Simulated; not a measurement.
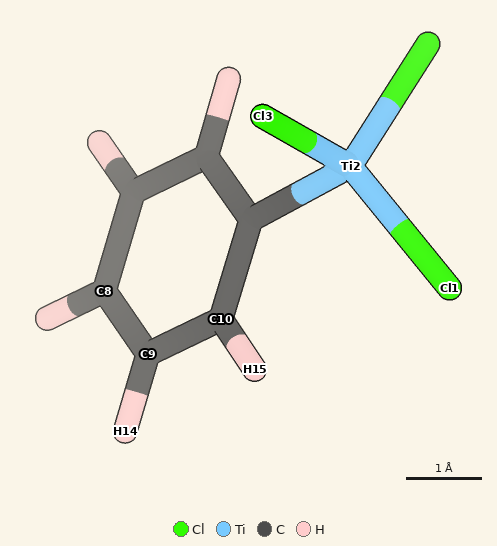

Fig. 1: The structure as given in the input (stick view, seen at a tilt; atoms are numbered from 1 in the order of the input). Sticks mark near contacts. Bond lengths as drawn: Cl–Ti 2.18 Å, C–C 1.39 to 1.40 Å, C–H 1.08 Å and C–Ti 2.02 Å.

# Run report: C$_{6}$H$_{5}$Cl$_{3}$Ti, molecular dynamics (part 1 of 2)

C$_{6}$H$_{5}$Cl$_{3}$Ti, computed with RKS revPBE-d3bjatm/6-31G*.

The geometry comes from this level: PBE0-D4/def2-TZVP. Figures and captions count atoms from 1; the log counts them from 0 in places.

Input file:
```yaml
crystal:
  periodic: [false, false, false]
  atoms:
    - {symbol: Cl, position_ang: [-1.935819, -3.128494, -1.073049]}
    - {symbol: Ti, position_ang: [-0.224355, -1.912806, -1.665495]}
    - {symbol: Cl, position_ang: [1.658414, -2.988190, -1.461205]}
    - {symbol: Cl, position_ang: [-0.466844, -1.046842, -3.652791]}
    - {symbol: C, position_ang: [-0.103329, -0.381656, -0.360955]}
    - {symbol: C, position_ang: [0.470471, 0.832695, -0.750156]}
    - {symbol: C, position_ang: [0.630668, 1.856023, 0.170457]}
    - {symbol: C, position_ang: [0.221832, 1.676941, 1.484606]}
    - {symbol: C, position_ang: [-0.347306, 0.475379, 1.882767]}
    - {symbol: C, position_ang: [-0.509822, -0.551227, 0.966209]}
    - {symbol: H, position_ang: [0.791385, 0.986983, -1.774712]}
    - {symbol: H, position_ang: [1.073431, 2.796132, -0.138254]}
    - {symbol: H, position_ang: [0.345636, 2.479732, 2.202604]}
    - {symbol: H, position_ang: [-0.667256, 0.338746, 2.909467]}
    - {symbol: H, position_ang: [-0.958905, -1.484016, 1.289807]}
basis:
  gaussian: {orbitals: "6-31G*"}
hamiltonian: {xc: {name: revPBE}, dispersion: d3bjatm}
md: {timestep: 1 fs, n_steps: 20, ensemble: nvt_langevin, temperature: 700, initial_velocities: maxwell_boltzmann, friction: 0.01, seed: 914}
```

Hardware: 4 CPU threads, shared host.

Launch command:
```bash
dft run in.yaml --threads 4 --pin off --events-out ev --progress --plain --max-ram 46080MiB --backend cuda --devices 0, --max-vram 37GiB
```

The program's output:
```
Functional definition: revPBE
  name "revPBE"
  cite "Zhang & Yang, Phys. Rev. Lett. 80, 890 (1998) doi:10.1103/PhysRevLett.80.890"
  cite "Perdew, Burke & Ernzerhof, Phys. Rev. Lett. 77, 3865 (1996) doi:10.1103/PhysRevLett.77.3865"
  parameter kappa = 1.245
  parameter beta = 0.06672455060314922
  exchange = pbe_x(kappa = kappa, mu = beta*pi^2/3)
  correlation = pbe_c(beta = beta)
2277 factors; their error is unknown
mean field evaluation 1: about -66966.6179 eV, gradient 6.5e1 eV
mean field evaluation 2: about -66293.6979 eV, gradient 4.8e2 eV
mean field evaluation 4: about -66953.3054 eV, gradient 1.2e2 eV
mean field evaluation 8: about -66978.1921 eV, gradient 1.4e0 eV
mean field evaluation 16: about -66978.0406 eV, gradient 1.1e-2 eV
mean field -66978.04060397 eV, -2461.3975928493 hartree, gradient 2.6e-5 eV, S^2 0.000000; 0 other end points of the search recorded, 0 dependent functions left out
the calculation of the forces begins
reference -66978.04069577 eV, -2461.3975962230 hartree; 57, 57 occupied and 136, 136 virtual orbitals, 2277 factors
md step     0: t =     0.00 fs  T =   653.3 K  F+E_penalty+E_count = -66979.46925522 eV  E_kin = 1.266748 eV  (36 SCF iters)
these checks for a lower state are left out or cut short: starts, cluster_reference, orbital_swaps, neighbouring_geometries, increment
2277 factors; their error is unknown
mean field -66977.87219464 eV, -2461.3914039208 hartree, gradient 1.5e-5 eV, S^2 0.000000; 0 other end points of the search recorded, 0 dependent functions left out
[... from here on the field's lines of each further geometry are left out, up to the last ...]
md step     1: t =     1.00 fs  T =   579.8 K  F+E_penalty+E_count = -66979.30290528 eV  E_kin = 1.124254 eV  (37 SCF iters, 3 dispersion substeps)
md step     2: t =     2.00 fs  T =   422.7 K  F+E_penalty+E_count = -66979.03133069 eV  E_kin = 0.819537 eV  (37 SCF iters, 3 dispersion substeps)
md step     3: t =     3.00 fs  T =   398.9 K  F+E_penalty+E_count = -66978.95635836 eV  E_kin = 0.773456 eV  (37 SCF iters, 3 dispersion substeps)
md step     4: t =     4.00 fs  T =   443.2 K  F+E_penalty+E_count = -66979.02593905 eV  E_kin = 0.859237 eV  (37 SCF iters, 3 dispersion substeps)
md step     5: t =     5.00 fs  T =   426.2 K  F+E_penalty+E_count = -66979.03708270 eV  E_kin = 0.826417 eV  (37 SCF iters, 3 dispersion substeps)
md step     6: t =     6.00 fs  T =   366.8 K  F+E_penalty+E_count = -66978.94415099 eV  E_kin = 0.711175 eV  (37 SCF iters, 3 dispersion substeps)
md step     7: t =     7.00 fs  T =   278.2 K  F+E_penalty+E_count = -66978.78926598 eV  E_kin = 0.539383 eV  (37 SCF iters, 3 dispersion substeps)
md step     8: t =     8.00 fs  T =   209.9 K  F+E_penalty+E_count = -66978.70376709 eV  E_kin = 0.407040 eV  (38 SCF iters, 3 dispersion substeps)
md step     9: t =     9.00 fs  T =   275.5 K  F+E_penalty+E_count = -66978.82165361 eV  E_kin = 0.534259 eV  (37 SCF iters, 3 dispersion substeps)
md step    10: t =    10.00 fs  T =   372.4 K  F+E_penalty+E_count = -66979.03143922 eV  E_kin = 0.721965 eV  (37 SCF iters, 3 dispersion substeps)
md step    11: t =    11.00 fs  T =   452.0 K  F+E_penalty+E_count = -66979.11702658 eV  E_kin = 0.876424 eV  (38 SCF iters, 3 dispersion substeps)
md step    12: t =    12.00 fs  T =   383.7 K  F+E_penalty+E_count = -66979.03995837 eV  E_kin = 0.743984 eV  (37 SCF iters, 3 dispersion substeps)
md step    13: t =    13.00 fs  T =   370.5 K  F+E_penalty+E_count = -66978.98243487 eV  E_kin = 0.718410 eV  (37 SCF iters, 3 dispersion substeps)
md step    14: t =    14.00 fs  T =   411.2 K  F+E_penalty+E_count = -66979.05066549 eV  E_kin = 0.797367 eV  (37 SCF iters, 3 dispersion substeps)
md step    15: t =    15.00 fs  T =   469.2 K  F+E_penalty+E_count = -66979.13365772 eV  E_kin = 0.909679 eV  (37 SCF iters, 3 dispersion substeps)
md step    16: t =    16.00 fs  T =   430.0 K  F+E_penalty+E_count = -66979.09744194 eV  E_kin = 0.833668 eV  (37 SCF iters, 3 dispersion substeps)
md step    17: t =    17.00 fs  T =   394.3 K  F+E_penalty+E_count = -66978.96832641 eV  E_kin = 0.764450 eV  (37 SCF iters, 3 dispersion substeps)
md step    18: t =    18.00 fs  T =   336.7 K  F+E_penalty+E_count = -66978.83203334 eV  E_kin = 0.652809 eV  (37 SCF iters, 3 dispersion substeps)
md step    19: t =    19.00 fs  T =   341.6 K  F+E_penalty+E_count = -66978.81677563 eV  E_kin = 0.662385 eV  (49 SCF iters, 3 dispersion substeps)
the calculation of the forces begins
reference -66977.53007921 eV, -2461.3788314105 hartree; 57, 57 occupied and 136, 136 virtual orbitals, 2277 factors
2277 factors; their error is unknown
mean field -66977.52998752 eV, -2461.3788280408 hartree, gradient 1.7e-5 eV, S^2 0.000000; 1 other end points of the search recorded, 0 dependent functions left out
the calculation of the forces begins
reference -66977.53007921 eV, -2461.3788314105 hartree; 57, 57 occupied and 136, 136 virtual orbitals, 2277 factors
md step    20: t =    20.00 fs  T =   395.0 K  F+E_penalty+E_count = -66978.94063168 eV  E_kin = 0.765932 eV  (49 SCF iters, 3 dispersion substeps)
```

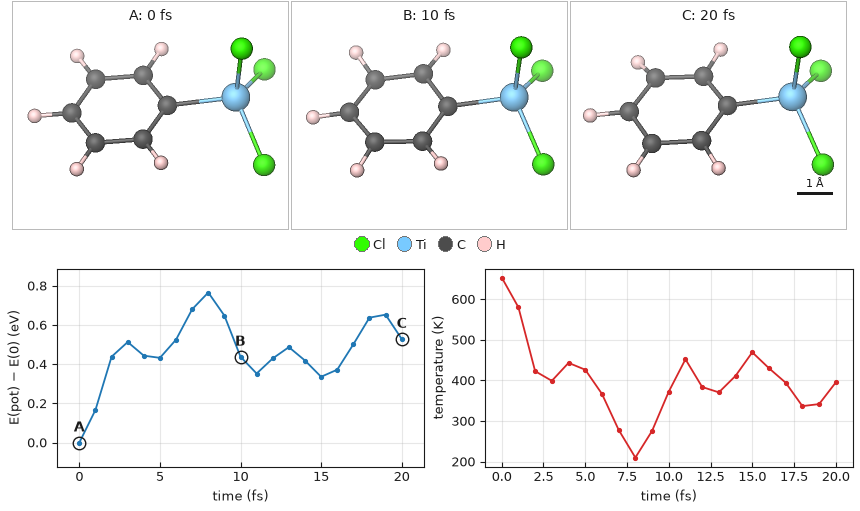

Fig. 2: Frames of the molecular dynamics (ball-and-stick, seen at a tilt) above the curves, on which the letters mark them. The trajectory kept here has 21 frames over 20 fs. The temperature starts at 653 K, ranges from 210 to 653 K and averages 396 K over the second half. The potential energy ends 0.529 eV above its first value. After an unweighted best fit of the last frame on the first, the root-mean-square displacement is 0.10 Å, and H12 has moved furthest (0.21 Å).

```
Total energy: -66978.94072338 eV, -2461.4306716276 hartree
Atom 0 at    -1.946460    -3.105844    -1.155069 Å, force    -0.132388    -0.083536     0.069841 eV/Å
Atom 1 at    -0.188508    -1.885742    -1.645219 Å, force     0.828334    -1.700461    -0.796412 eV/Å
Atom 2 at     1.754781    -3.095222    -1.370189 Å, force    -0.849161     0.597037    -0.133631 eV/Å
Atom 3 at    -0.436309    -0.985013    -3.637511 Å, force     0.039920    -0.006266    -0.149218 eV/Å
Atom 4 at    -0.133042    -0.403949    -0.416746 Å, force    -0.994039    -0.427519     2.700154 eV/Å
Atom 5 at     0.433351     0.803972    -0.792039 Å, force     1.051961     0.969989    -0.911834 eV/Å
Atom 6 at     0.655807     1.815963     0.139395 Å, force    -0.986913     1.749727     0.468121 eV/Å
Atom 7 at     0.210055     1.722430     1.463834 Å, force    -0.463411    -1.305493     1.999498 eV/Å
Atom 8 at    -0.400692     0.492908     1.929445 Å, force     0.980817    -0.032465    -3.795841 eV/Å
Atom 9 at    -0.583269    -0.579657     0.975298 Å, force    -0.119002     0.592098     0.647693 eV/Å
Atom 10 at     0.775907     1.026127    -1.829174 Å, force    -0.364558    -0.381128     0.447476 eV/Å
Atom 11 at     0.825817     2.848738    -0.204284 Å, force     0.747233    -0.307849    -0.159382 eV/Å
Atom 12 at     0.328887     2.520810     2.264579 Å, force    -0.044183    -0.516990    -1.278105 eV/Å
Atom 13 at    -0.789052     0.407272     2.897440 Å, force    -0.541143    -0.182733     1.732474 eV/Å
Atom 14 at    -1.139395    -1.505400     1.359331 Å, force     0.846535     1.035588    -0.840834 eV/Å
Dipole moment:    -0.091340     0.773695     0.602762 e Å
```

Trajectory as extended XYZ (Å, eV, eV/Å), 21 frames, from step=0 to step=20:
```
15
Properties=species:S:1:pos:R:3:forces:R:3 step=0 time_fs=0.0 energy=-66979.46926 temperature=653.3
Cl   -1.9358   -3.1285   -1.0730   -0.3254  -0.2436   0.1030
Ti   -0.2244   -1.9128   -1.6655   -0.0329   0.1711   0.1196
Cl    1.6584   -2.9882   -1.4612    0.3916  -0.2298   0.0375
Cl   -0.4668   -1.0468   -3.6528   -0.0459   0.1527  -0.3879
C    -0.1033   -0.3817   -0.3610   -0.1076  -0.6009  -0.5461
C     0.4705    0.8327   -0.7502    0.1910   0.1278  -0.5568
C     0.6307    1.8560    0.1705    0.2363   0.4673  -0.1762
C     0.2218    1.6769    1.4846    0.0672   0.4282   0.3837
C    -0.3473    0.4754    1.8828   -0.1614  -0.0942   0.5198
C    -0.5098   -0.5512    0.9662   -0.2534  -0.4995   0.2213
H     0.7914    0.9870   -1.7747    0.1128   0.0617  -0.3558
H     1.0734    2.7961   -0.1383    0.1608   0.3429  -0.1156
H     0.3456    2.4797    2.2026    0.0446   0.2900   0.2593
H    -0.6673    0.3387    2.9095   -0.1189  -0.0520   0.3741
H    -0.9589   -1.4840    1.2898   -0.1588  -0.3217   0.1199
15
Properties=species:S:1:pos:R:3:forces:R:3 step=1 time_fs=1.0 energy=-66979.30291 temperature=579.8
Cl   -1.9351   -3.1257   -1.0779   -0.3379  -0.2494   0.1142
Ti   -0.2238   -1.9099   -1.6655    0.1181  -0.0019   0.1495
Cl    1.6647   -2.9956   -1.4575    0.2606  -0.1520   0.0210
Cl   -0.4678   -1.0454   -3.6484   -0.0506   0.1923  -0.4571
C    -0.1060   -0.3921   -0.3550    0.1747   0.0784  -0.9802
C     0.4756    0.8338   -0.7580   -0.4754  -0.3471   0.9536
C     0.6212    1.8607    0.1689    0.1989  -0.3202  -0.1176
C     0.2232    1.6750    1.4932    0.0451  -0.2233  -1.1258
C    -0.3460    0.4779    1.8706   -0.9180  -0.3701   2.5226
C    -0.5253   -0.5478    0.9635    0.5194   0.6535  -0.2965
H     0.7717    0.9839   -1.7594    0.4847   0.2164  -1.4041
H     1.1000    2.7691   -0.1349    0.2663   0.8411  -0.2168
H     0.3253    2.4724    2.1649    0.2110   1.2730   1.3037
H    -0.6957    0.3395    2.9462    0.3995   0.1242  -1.1725
H    -0.9408   -1.4545    1.2672   -0.8965  -1.7149   0.7060
15
Properties=species:S:1:pos:R:3:forces:R:3 step=2 time_fs=2.0 energy=-66979.03133 temperature=422.7
Cl   -1.9344   -3.1233   -1.0828   -0.3446  -0.2529   0.1210
Ti   -0.2230   -1.9070   -1.6649    0.2449  -0.1674   0.1536
Cl    1.6710   -3.0023   -1.4543    0.1442  -0.0819   0.0071
Cl   -0.4683   -1.0437   -3.6448   -0.0543   0.2222  -0.5094
C    -0.1095   -0.4027   -0.3492    0.4403   0.7234  -1.4012
C     0.4794    0.8349   -0.7659   -0.9872  -0.7350   2.1006
C     0.6125    1.8650    0.1675    0.3070  -0.7595  -0.1933
C     0.2237    1.6729    1.5000    0.0936  -0.4649  -2.0541
C    -0.3449    0.4790    1.8598   -1.4495  -0.4635   3.8352
C    -0.5397   -0.5433    0.9613    1.0503   1.3817  -0.7014
H     0.7545    0.9824   -1.7555    0.7242   0.3202  -2.1057
H     1.1299    2.7498   -0.1322    0.2379   1.0181  -0.2248
H     0.3082    2.4766    2.1408    0.2760   1.7747   1.8551
H    -0.7202    0.3402    2.9723    0.7242   0.2102  -2.0332
H    -0.9280   -1.4392    1.2482   -1.4069  -2.7256   1.1505
15
Properties=species:S:1:pos:R:3:forces:R:3 step=3 time_fs=3.0 energy=-66978.95636 temperature=398.9
Cl   -1.9335   -3.1215   -1.0881   -0.3502  -0.2569   0.1232
Ti   -0.2216   -1.9042   -1.6638    0.3547  -0.3218   0.1407
Cl    1.6772   -3.0082   -1.4512    0.0419  -0.0196  -0.0047
Cl   -0.4675   -1.0418   -3.6414   -0.0591   0.2433  -0.5531
C    -0.1130   -0.4124   -0.3442    0.6750   1.2601  -1.7776
C     0.4834    0.8353   -0.7723   -1.1674  -0.9092   2.1421
C     0.6037    1.8683    0.1659    0.7030  -0.6615  -0.4008
C     0.2235    1.6709    1.5041    0.1944   0.1965  -2.0182
C    -0.3449    0.4789    1.8515   -1.7750  -0.4209   4.5766
C    -0.5516   -0.5387    0.9591    1.0059   0.9151  -0.7007
H     0.7430    0.9842   -1.7733    0.6659   0.2724  -1.7732
H     1.1633    2.7433   -0.1276   -0.0475   0.7339  -0.1177
H     0.2923    2.5001    2.1351    0.2279   1.2558   1.5446
H    -0.7405    0.3428    2.9803    0.8889   0.2269  -2.3624
H    -0.9276   -1.4474    1.2363   -1.3584  -2.5141   1.1811
15
Properties=species:S:1:pos:R:3:forces:R:3 step=4 time_fs=4.0 energy=-66979.02594 temperature=443.2
Cl   -1.9323   -3.1197   -1.0934   -0.3639  -0.2674   0.1236
Ti   -0.2202   -1.9019   -1.6629    0.4651  -0.4625   0.1229
Cl    1.6834   -3.0143   -1.4474   -0.0530   0.0379  -0.0166
Cl   -0.4659   -1.0397   -3.6383   -0.0654   0.2583  -0.5967
C    -0.1160   -0.4214   -0.3410    0.8678   1.6779  -2.0656
C     0.4881    0.8348   -0.7774   -1.1208  -0.8964   1.2628
C     0.5949    1.8718    0.1639    1.1956  -0.4313  -0.6336
C     0.2220    1.6686    1.5064    0.2892   1.3852  -1.4975
C    -0.3467    0.4779    1.8463   -1.9061  -0.2698   4.7868
C    -0.5610   -0.5344    0.9565    0.5401  -0.5169  -0.3812
H     0.7371    0.9909   -1.8115    0.3970   0.0885  -0.5632
H     1.1962    2.7396   -0.1284   -0.4205   0.3573   0.0348
H     0.2737    2.5364    2.1427    0.1617   0.1526   0.7847
H    -0.7547    0.3518    2.9648    0.8983   0.1623  -2.2312
H    -0.9368   -1.4758    1.2348   -0.8851  -1.2758   0.8700
15
Properties=species:S:1:pos:R:3:forces:R:3 step=5 time_fs=5.0 energy=-66979.03708 temperature=426.2
Cl   -1.9314   -3.1177   -1.0987   -0.3755  -0.2767   0.1213
Ti   -0.2187   -1.8997   -1.6624    0.5715  -0.6051   0.1144
Cl    1.6896   -3.0207   -1.4432   -0.1466   0.0954  -0.0299
Cl   -0.4647   -1.0377   -3.6352   -0.0726   0.2730  -0.6457
C    -0.1190   -0.4296   -0.3392    1.0167   1.9958  -2.2372
C     0.4935    0.8339   -0.7813   -1.0733  -0.8425   0.2846
C     0.5864    1.8748    0.1621    1.6678  -0.1977  -0.8132
C     0.2208    1.6678    1.5084    0.2890   2.3325  -1.0458
C    -0.3495    0.4769    1.8441   -1.7962  -0.0147   4.4013
C    -0.5688   -0.5309    0.9544    0.0643  -1.9528  -0.0284
H     0.7353    0.9977   -1.8558    0.1422  -0.1030   0.7045
H     1.2236    2.7374   -0.1294   -0.7649   0.0358   0.1581
H     0.2556    2.5729    2.1552    0.1436  -0.8300   0.1119
H    -0.7599    0.3660    2.9269    0.7119   0.0250  -1.5878
H    -0.9511   -1.5103    1.2422   -0.3779   0.0650   0.4918
15
Properties=species:S:1:pos:R:3:forces:R:3 step=6 time_fs=6.0 energy=-66978.94415 temperature=366.8
Cl   -1.9308   -3.1158   -1.1039   -0.3870  -0.2851   0.1186
Ti   -0.2176   -1.8977   -1.6624    0.6735  -0.7462   0.1122
Cl    1.6956   -3.0269   -1.4390   -0.2365   0.1514  -0.0436
Cl   -0.4631   -1.0352   -3.6323   -0.0796   0.2881  -0.6960
C    -0.1216   -0.4363   -0.3393    1.0915   2.2108  -2.2216
C     0.4985    0.8327   -0.7845   -1.0906  -0.8222  -0.3604
C     0.5794    1.8769    0.1595    2.0287  -0.0057  -0.8340
C     0.2214    1.6686    1.5109    0.1976   2.8171  -0.8108
C    -0.3535    0.4760    1.8448   -1.3829   0.3148   3.2942
C    -0.5764   -0.5288    0.9531   -0.2382  -2.9480   0.2062
H     0.7359    1.0009   -1.8925   -0.0102  -0.2236   1.5661
H     1.2425    2.7376   -0.1268   -1.0151  -0.1913   0.2094
H     0.2424    2.6026    2.1685    0.1583  -1.4961  -0.3497
H    -0.7591    0.3816    2.8760    0.2810  -0.1614  -0.3518
H    -0.9672   -1.5430    1.2550    0.0097   1.0974   0.1611
```

Cost: the run behind this (15 atoms in its input) took 35 s (wall time) on one NVIDIA H100 GPU, with 4 threads of AMD EPYC 7R13. The machine and GPU were shared, and the program was a development build.
